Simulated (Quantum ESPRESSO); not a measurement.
# Which axis? Three views of NdCoAsO

NdCoAsO in the tetragonal space group P4/nmm; a = 3.988 Å and c = 8.129 Å. The picture shows the structure after relaxing cell and atoms with PBE with D3(BJ) dispersion in Quantum ESPRESSO.

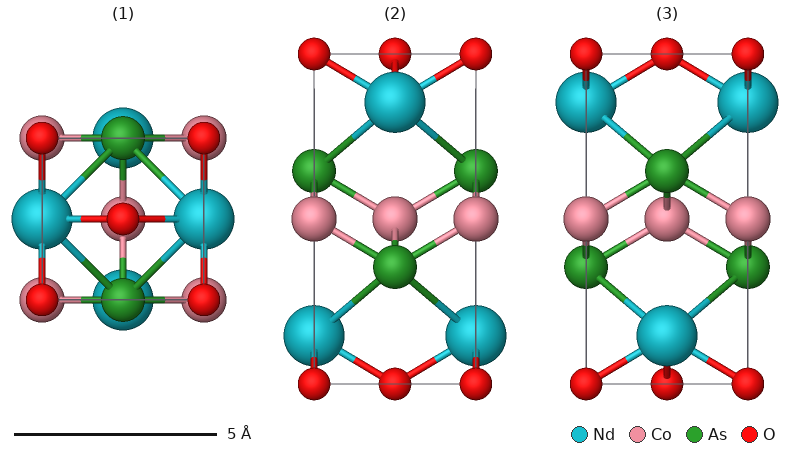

**Which panel looks down c?** Panel (1). Down c the outline of a tetragonal cell is a square, 3.99 Å on a side. The other two show rectangles of 3.99 by 8.13 Å.

Atoms that lie behind one another merge in such a view: the 23 balls drawn show at 15 places down a, 15 places down b and 9 places down c.

Measured cost: 20 min on 8 MPI ranks of Arm Neoverse V2, shared host (Quantum ESPRESSO's pw.x, cell relaxation, PBE+D3(BJ), spin-polarised, NdCoAsO, 8 atoms, k-mesh 6×6×4, cutoff 1306.1 eV).

[This study's Quantum ESPRESSO runs used version 7.5.]
